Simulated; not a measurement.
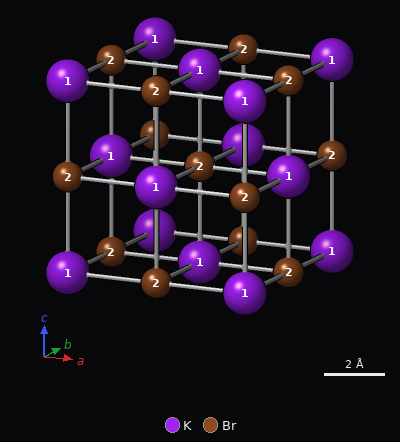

Figure 1. The structure as given in the input (ball-and-stick view of the cell 4 times as large as that of the calculation, set on its symmetry axes, seen at an oblique angle; atoms are numbered from 1 in the order of the input). An atom can appear more than once, as a periodic image.

# Run report: KBr, single-point calculation

- system: KBr (Fm-3m, 2 atoms in the cell)
- method: DFT, PBE, plane waves, PAW, no spin polarisation

The structure derives from an entry of the Crystallography Open Database. Figures and captions count atoms from 1; the log counts them from 0 in places.

Input:
```yaml
crystal:
  lattice:
    - [0.0, 3.2925005703, 3.2925005703]
    - [3.2925005703, 0.0, 3.2925005703]
    - [3.2925005703, 3.2925005703, 0.0]
  atoms:
    - { symbol: K, position: [0.0, 0.0, 0.0] }
    - { symbol: Br, position: [0.5, 0.5, 0.5] }
basis:
  ecutwfc: "25.7 Ry"
  ecutrho_ratio: 4
kpoints:
  mp_grid: { grid: [10, 10, 10] }
hamiltonian:
  xc: pbe
scf:
  occupations: { method: gaussian, width: 0.05 }
output:
  forces: true
  stress: true
```

Hardware: 4 threads of Arm Neoverse V1, 112 GiB of memory available, shared host.

Launch command:
```bash
dft run input.yaml --threads 4 --pin off --max-ram 9216MiB --backend cpu --events-out ev --progress --plain --runs-dir out
```

Log:
```
Warning: basis.ecutwfc = 349.6663132609458 eV is below the records' recommended 420 eV, and the density's cutoff is lower with it unless basis.ecutrho_ratio is high enough to keep the records' density cutoff: compare with a run at a higher cutoff
Warning: basis.ecutrho_ratio = 4 (ecutrho = 1398.6652530437832 eV) is below the records' recommended 1680 eV
Engine: dft, aarch64-unknown-linux-gnu
Pseudopotentials: kind: paw
Pseudopotential: K, paw, valence charge 9, recommended cutoff 420 eV (normal), K.paw
Pseudopotential: Br, paw, valence charge 7, recommended cutoff 420 eV (normal), Br.paw
Functional definition: PBE
  parameter kappa = 0.804
  parameter beta = 0.06672455060314922
  exchange = pbe_x(kappa = kappa, mu = beta*pi^2/3)
  correlation = pbe_c(beta = beta)
Crystal: 2 atoms, lattice volume = 71.385 Å³
Basis set: ecut = 349.6663132609458 eV, 1067 PW (Γ), exchange–correlation on 60×60×60 points (8 copies of the dense FFT grid, shifted against one another)
Bands: 12, of which v1, the nominal top of the filled ones, is band 8 counted from 1 (7 counted from 0)
Symmetry: 48 space group operations
Space group: Fm-3m (ITA 225), of the structure as read, at distance tolerance 4.1e-5 Å
k-points: 47 of 1000
Non-local potential: K, projectors of the file, l = 0: 3, l = 1: 2, l = 2: 2
Non-local potential: Br, projectors of the file, l = 0: 2, l = 1: 2, l = 2: 2
PAW form: soft (Blöchl's): semilocal exchange-correlation on the pseudo side does not see the compensation charge
PAW one-centre angular grid: K, 110 points (default); XC on 64 Gauss nodes
PAW one-centre angular grid: Br, 110 points (default); XC on 64 Gauss nodes
Initial density: superposition of atomic densities (neutral atoms: chi_scale 0, normalization atom), corrected by the library's trained network
Initial wavefunctions: pseudopotential atomic-orbital guess
Functional: x = pbe(κ = 0.804, μ = 0.2195149727645171), c = pbe(β = 0.06672455060314922)
SCF iter   1: F=—  HF=-4324.492817 eV  |F-HF|=—  |Δ(HF+E_count)|=         —  Δρ=2.29e-4  dr2=1.70e-5  ethr=1.77e-3  ⟨swp⟩=6.6  Hψ=3775  notcnv=0
preconditioner: auto → none  [insulator: Δε(μ)=4.445 eV  Ē_g=14.785 eV  σ=0.050 eV  W_gap=1.00  n_scr=14 (ndim 8)  ℏωp=16.4 eV  f_vac=0.068  D(μ)=0.00/eV (n_scr^D=0)  ε∞_Penn≈2.2]
SCF iter   2: F=—  HF=-4324.492652 eV  |F-HF|=—  |Δ(HF+E_count)|=   1.64e-4  Δρ=1.74e-4  dr2=2.98e-5  ethr=1.06e-7  ⟨swp⟩=3.3  Hψ=1693  notcnv=0
SCF iter   3: F=—  HF=-4324.492653 eV  |F-HF|=—  |Δ(HF+E_count)|=   1.10e-6  Δρ=7.73e-5  dr2=3.36e-6  ethr=1.06e-7  ⟨swp⟩=2.0  Hψ=745  notcnv=0
SCF iter   4: F=—  HF=-4324.492661 eV  |F-HF|=—  |Δ(HF+E_count)|=   8.16e-6  Δρ=2.68e-5  dr2=7.43e-7  ethr=2.10e-8  ⟨swp⟩=2.0  Hψ=893  notcnv=0
SCF iter   5: F=—  HF=-4324.492662 eV  |F-HF|=—  |Δ(HF+E_count)|=   1.23e-7  Δρ=1.03e-5  dr2=1.14e-7  ethr=4.64e-9  ⟨swp⟩=2.0  Hψ=705  notcnv=0
SCF iter   6: F=-4324.492662 eV  HF=-4324.492662 eV  |F-HF|=1.21e-8  |Δ(HF+E_count)|=   1.70e-8  Δρ=3.69e-6  dr2=1.56e-8  ethr=6.25e-10  ⟨swp⟩=4.0  Hψ=1833  notcnv=0
SCF 1 converged in 6 iterations: F = -4324.492662 eV  dr2 = 1.56e-8
  greatest PAW one-centre occupation: 0.987 electrons in one spin orbital (limit 2), on the K atom at site 0 (counted from 0), in its partial waves of l = 0
```

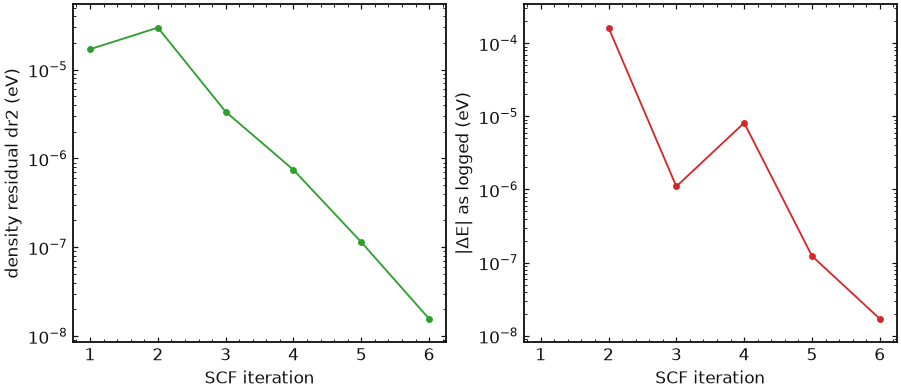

Figure 2. Convergence of the self-consistent field: density residual dr2 and size of the energy change against the SCF iteration. The residual falls almost steadily, with no more than small rises.

```
SCF converged after 6 iterations
Free energy (F): -4324.492662 eV
Harris-Foulkes:  -4324.492662 eV  (|F-HF|=1.21e-8)
Internal energy: -4324.492662 eV  (E = F + TS)
E sigma→0 (E₀):  -4324.492662 eV
Fermi energy:    3.343450 eV
--- Per-component energies (eV) ---
  E_band       = -132.710402
  E_kinetic    = 388.548646
  E_local      = -836.054045  (includes V_loc(G=0)·N_el)
  E_nonlocal   = 82.883776
  E_hartree    = 270.989628
  E_xc         = -400.659495
  E_vxc        = -269.692033  (∫ρ·V_xc dr)
  E_paw        = -3028.393165  (= ΣΔE_a)
  E_vpaw       = -40.374398  (= ΣTr[D̂ρ^β])
  E_aug_tail   = -0.000008  (compensation charges beyond the density's cutoff)
  E_ewald      = -801.807998
  E_smearing   = -0.000000  (= −TS)
  E_closure    = 0.000000  (closes the sum)
  Σ components = -4324.492662   (vs F -4324.492662, Δ=0.00e0)
--- Forces (eV/Å), atoms counted from 1 ---
  atom   1  K     -0.00000000    -0.00000000     0.00000000
  atom   2  Br     0.00000000    -0.00000000    -0.00000000
  max |Σ_I F_I| component: 4.01e-30 eV/Å
--- Stress (GPa, compression-positive) ---
        0.834127       0.000000      -0.000000
        0.000000       0.834127       0.000000
        0.000000      -0.000000       0.834127
  P = ⅓ Tr σ = 0.8341 GPa (8.341 kbar)
```

Summary:

```tsv
quantity	value
outcome	converged
space group (tolerance 0.01 Å)	Fm-3m (225)
electrons treated	16
free energy	−4324.4927 eV
Fermi energy	3.343 eV
pressure	0.83 GPa
largest force (length of the vector)	under 0.001 eV/Å
wall time	0.59 s (CPU time 1.9 s)
peak memory	0.31 GiB
```

Settings chosen away from the usual ones: basis.ecutwfc = "25.7 Ry". These settings are looser than, or depart from, a standard set-up, so the numbers are not reference values for this system. Warnings of the run: the cutoff is below the recommended one.
